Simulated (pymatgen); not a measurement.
# Powder pattern of MnAu₄

MnAu₄ in the tetragonal space group I4/m, with a = 6.531 Å and c = 4.002 Å (computed by DFT). The X-ray powder pattern was calculated from the crystal structure from 10° to 65° for Cu Kα₁ radiation (1.5406 Å) (kinematic theory, neutral, spherical atoms, B factors of 0.8 to 1.2 Å²). Lines under 1 % of the strongest are left out.

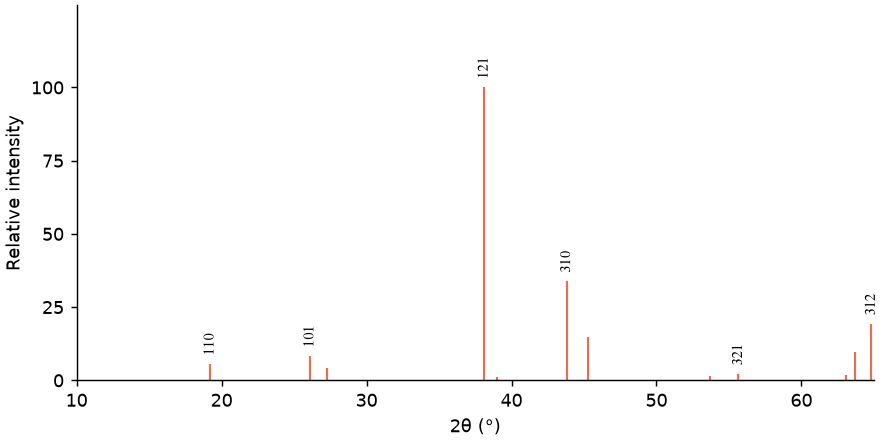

(121) dominates at 2θ = 38.11° (d = 2.359 Å). The next strongest, (310) at 43.80°, reaches 34 % of it. For every line h + k + l is even: the cell is body-centred, and the other reflections cancel. Towards low angles the pattern ends with (110) at 19.20°, from planes 4.618 Å apart.

The nine strongest lines:

| 2θ (°) | d (Å) | hkl | planes | relative intensity |
| --- | --- | --- | --- | --- |
| 19.20 | 4.618 | 110 | 4 | 6 |
| 26.09 | 3.412 | 101 | 8 | 8 |
| 27.29 | 3.265 | 200 | 4 | 4 |
| 38.11 | 2.359 | 121 | 16 | 100 |
| 43.80 | 2.065 | 310 | 8 | 34 |
| 45.28 | 2.001 | 002 | 2 | 15 |
| 55.65 | 1.650 | 321 | 16 | 2 |
| 63.67 | 1.460 | 240 | 8 | 10 |
| 64.82 | 1.437 | 312 | 16 | 19 |

The run (pymatgen, X-ray powder pattern, MnAu4) took 1.5 s on 1 thread of Arm Neoverse V2, shared host.
